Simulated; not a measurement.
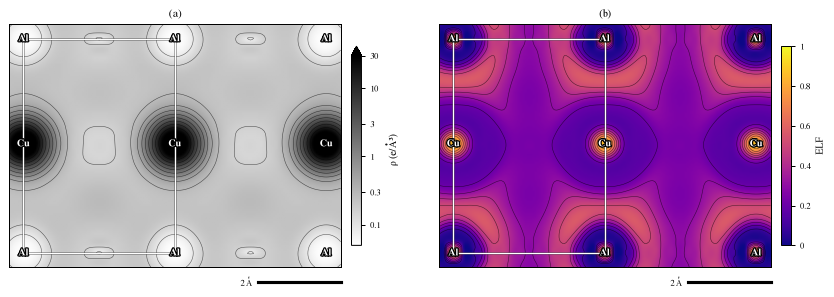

The picture shows: AlCu$_{3}$. (a) valence pseudo-density; (b) ELF on the (101) plane of the conventional cell.

Space group P-4m2; a point of a scan over the structure, not its minimum; a structure from a database of computed crystals, not necessarily the ambient phase; not relaxed (largest force 0.4 eV/Å); computed without spin polarisation; PAW files of the earlier set (soft_1).

The calculation used DFT PBE, scalar-relativistic, plane waves, PAW.

What do the fields say about this system?

Answer. Atoms in the plane: Al and Cu.
Al–Cu (2.56 Å): ρ is about 0.27 e/Å³ halfway; the ELF is about 0.40 at the midpoint.
Al–Cu (2.66 Å): the density is about 0.23 e/Å³ at the midpoint; the ELF is about 0.40 at the midpoint.
Between the atoms the lowest density in this plane is 0.08 e/Å³.
The features right at Cu lie inside the PAW spheres, where the map follows smoothed inner orbitals and isn't to be read closely.

The PBE single point behind this (4 atoms in its input) took 64 s (wall time) on 2 threads of Arm Neoverse N1, with a peak memory of 0.56 GiB. The host was shared, so the time is rough. The program was a development build.
